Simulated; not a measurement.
**CH₇AlN₂: reading failed and doubtful runs**

Aim: try 3 inputs for CH₇AlN₂ as typed, read how each ends, and find what has to change.

The runs use an electronic-structure code, Gaussian basis; the settings change from run to run.

### 1 The geometry

An earlier PBE0-D4 in a triple-zeta def2 set relaxation fixed the geometry.

11 atoms, charge 0, spin multiplicity 1.

Atoms are counted from 1 here; the program's logs count them from 0.

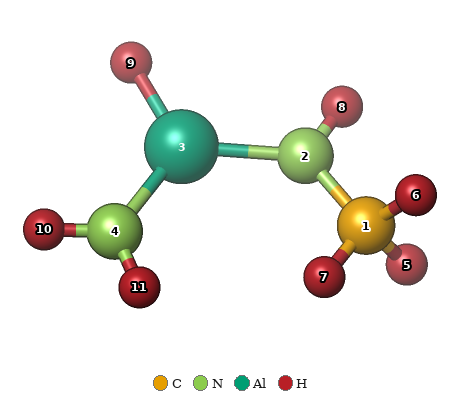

The structure; carbon amber, nitrogen green, aluminium teal, hydrogen red; atoms are numbered from 1 in the order of the file.

### 2 Input 1

Input file in.yaml:

```yaml
crystal:
  periodic: [true, true, true]
  atoms:
    - {symbol: C, position_ang: [-0.936785, 1.365354, -0.203043]}
    - {symbol: N, position_ang: [-0.693933, 0.314621, 0.759258]}
    - {symbol: Al, position_ang: [0.425106, -1.054369, 0.666242]}
    - {symbol: N, position_ang: [1.446651, -1.272666, -0.762737]}
    - {symbol: H, position_ang: [-1.971742, 1.372639, -0.567365]}
    - {symbol: H, position_ang: [-0.720118, 2.362933, 0.198971]}
    - {symbol: H, position_ang: [-0.294786, 1.230960, -1.077377]}
    - {symbol: H, position_ang: [-1.267645, 0.416993, 1.582623]}
    - {symbol: H, position_ang: [0.506189, -2.077930, 1.867521]}
    - {symbol: H, position_ang: [2.100280, -2.031387, -0.864986]}
    - {symbol: H, position_ang: [1.472184, -0.684246, -1.578607]}
basis:
  gaussian: {orbitals: cc-pVTZ, final_grid: {core_spheres: 8, valence_spheres: 7, degree: 23}}
hamiltonian: {xc: {name: wPBEh}}
output: {forces: true}
```

On the command line:

```bash
> dft run in.yaml --threads 2 --pin off --events-out ev --progress --plain --max-ram 4352MiB
```

Log:

```text
Error: YAML parse error: error: line 2 column 3: crystal: missing field `lattice` (a structure is typed as `lattice` and `atoms`, a molecule's as `atoms` in Å alone, or read from a run's directory, `checkpoint`)
 --> <input>:2:3
  |
1 | crystal:
2 |   periodic: [true, true, true]
  |   ^ crystal: missing field `lattice` (a structure is typed as `lattice` and `atoms`, a molecule's as `atoms` in Å alone, or read from a run's directory, `checkpoint`)
3 |   atoms:
4 |     - {symbol: C, position_ang: [-0.936785, 1.365354, -0.203043]}
  |
```

Wall time 0.05 s (2 threads of Arm Neoverse V1, shared host).

Diagnosis: The program refused the input. The molecule is marked periodic without a cell. Cure: set periodic to false, or give a lattice.

### 3 Input 2

Input file in.yaml:

```yaml
crystal:
  periodic: [false, false, false]
  atoms:
    - {symbol: C, position_ang: [-0.655750, 0.819212, -0.121826]}
    - {symbol: N, position_ang: [-0.416360, 0.188773, 0.531480]}
    - {symbol: Al, position_ang: [0.297574, -0.738058, 0.399745]}
    - {symbol: N, position_ang: [1.012656, -0.890866, -0.533916]}
    - {symbol: H, position_ang: [-1.183045, 0.960847, -0.397155]}
    - {symbol: H, position_ang: [-0.504083, 1.417760, 0.119383]}
    - {symbol: H, position_ang: [-0.176871, 0.738576, -0.754164]}
    - {symbol: H, position_ang: [-0.887352, 0.291895, 1.107836]}
    - {symbol: H, position_ang: [0.354332, -1.246758, 1.307265]}
    - {symbol: H, position_ang: [1.260168, -1.218832, -0.605490]}
    - {symbol: H, position_ang: [0.883310, -0.410548, -0.947164]}
basis:
  gaussian: {orbitals: def2-TZVP}
magnetization: {spin_polarized: true, initial_magnetization: 0}
hamiltonian: {xc: {name: rPW86-PBE}, dispersion: d4}
output: {forces: true}
```

The command is unchanged.

Log, cut to the lines that bear on the results:

```text
Functional definition: rPW86-PBE
  name "rPW86-PBE"
  cite "Murray, Lee & Langreth, J. Chem. Theory Comput. 5, 2754 (2009) doi:10.1021/ct900365q"
  cite "Perdew, Burke & Ernzerhof, Phys. Rev. Lett. 77, 3865 (1996) doi:10.1103/PhysRevLett.77.3865"
  parent pbe
[...]
1057 factors; their error is unknown
[...]
mean field -10626.44287090 eV, -390.5145726439 hartree, gradient 1.5e-5 eV, S^2 0.000000; 0 other end points of the search recorded, 0 dependent functions left out
[...]
reference -10626.44297427 eV, -390.5145764425 hartree; 20, 20 occupied and 152, 152 virtual orbitals, 1057 factors
Total energy: -10626.86070826 eV, -390.5299278835 hartree
Atom 0 at    -0.655750     0.819212    -0.121826 Å, force    24.562597    -4.672874   -26.952074 eV/Å
Atom 1 at    -0.416360     0.188773     0.531480 Å, force   -11.045192    -7.968785    47.566309 eV/Å
Atom 2 at     0.297574    -0.738058     0.399745 Å, force     1.988445   -36.527773    28.538791 eV/Å
Atom 3 at     1.012656    -0.890866    -0.533916 Å, force  -125.353678   179.533765    36.622165 eV/Å
Atom 4 at    -1.183045     0.960847    -0.397155 Å, force   -70.651071    15.838496   -35.023810 eV/Å
Atom 5 at    -0.504083     1.417760     0.119383 Å, force    13.225015    54.369643    18.414672 eV/Å
Atom 6 at    -0.176871     0.738576    -0.754164 Å, force    13.773003     0.079508   -21.495189 eV/Å
Atom 7 at    -0.887352     0.291895     1.107836 Å, force   -16.144967     2.029046    23.435284 eV/Å
Atom 8 at     0.354332    -1.246758     1.307265 Å, force     1.858288   -13.239772    21.358555 eV/Å
Atom 9 at     1.260168    -1.218832    -0.605490 Å, force   177.302988  -231.594073   -53.565142 eV/Å
Atom 10 at     0.883310    -0.410548    -0.947164 Å, force    -9.515426    42.152818   -38.899561 eV/Å
Dipole moment:    -0.208825     0.316762    -0.330009 e Å
```

It took 14 s on 2 threads of Arm Neoverse V1, shared host.

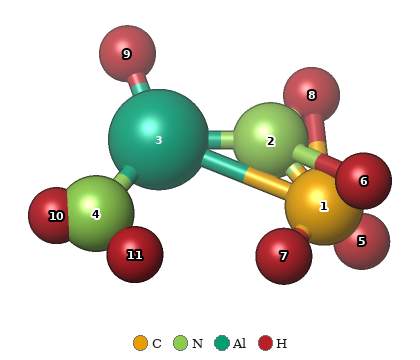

The geometry of this input.

Diagnosis: It ended without an error, which proves nothing about the input. The geometry is squeezed well below its size. The shortest distance is 0.42 Å (N4–H10), against 1.01 Å in the relaxed molecule. Its energy is no property of the relaxed molecule. Fix: use the relaxed coordinates.

### 4 Input 3

Input file in.yaml:

```yaml
crystal:
  periodic: [false, false, false]
  atoms:
    - {symbol: C, position_ang: [-0.936785, 1.365354, -0.203043]}
    - {symbol: N, position_ang: [-0.693933, 0.314621, 0.759258]}
    - {symbol: Al, position_ang: [0.425106, -1.054369, 0.666242]}
    - {symbol: N, position_ang: [1.446651, -1.272666, -0.762737]}
    - {symbol: H, position_ang: [-1.971742, 1.372639, -0.567365]}
    - {symbol: H, position_ang: [-0.720118, 2.362933, 0.198971]}
    - {symbol: H, position_ang: [-0.294786, 1.230960, -1.077377]}
    - {symbol: H, position_ang: [-1.267645, 0.416993, 1.582623]}
    - {symbol: H, position_ang: [0.506189, -2.077930, 1.867521]}
    - {symbol: H, position_ang: [2.100280, -2.031387, -0.864986]}
    - {symbol: H, position_ang: [1.472184, -0.684246, -1.578607]}
basis:
  gaussian: {orbitals: "6-31++G**", final_grid: {core_spheres: 20, valence_spheres: 16, degree: 47}}
hamiltonian: {xc: {name: wB97M-V}, dispersion: rvv10}
accuracy: high
scf: {lower_state_search: light}
output: {forces: true}
```

Same command.

Log:

```text
Error: invalid value for `hamiltonian.dispersion`: this functional's text states its nonlocal part
```

It took 0.05 s on 2 threads of Arm Neoverse V1, shared host.

What is wrong: Refused before any calculation. The dispersion term doesn't go with the functional. To mend it, leave the dispersion key out, since this functional holds its own nonlocal correlation.

### 5 How the tries ended

| input | level | ended | cause | time |
| --- | --- | --- | --- | --- |
| 1 | wPBEh/cc-pVTZ | refused | the molecule is marked periodic without a cell | 0.05 s |
| 2 | rPW86-PBE/def2-TZVP | converged | the geometry is squeezed well below its size | 14 s |
| 3 | wB97M-V/6-31++G** | refused | the dispersion term doesn't go with the functional | 0.05 s |

In words: 2 refused, 1 converged. A refusal costs next to no computing time. The dangerous case is the input that converges on a wrong geometry, charge, spin, basis or grid: often only a look at the input shows it.
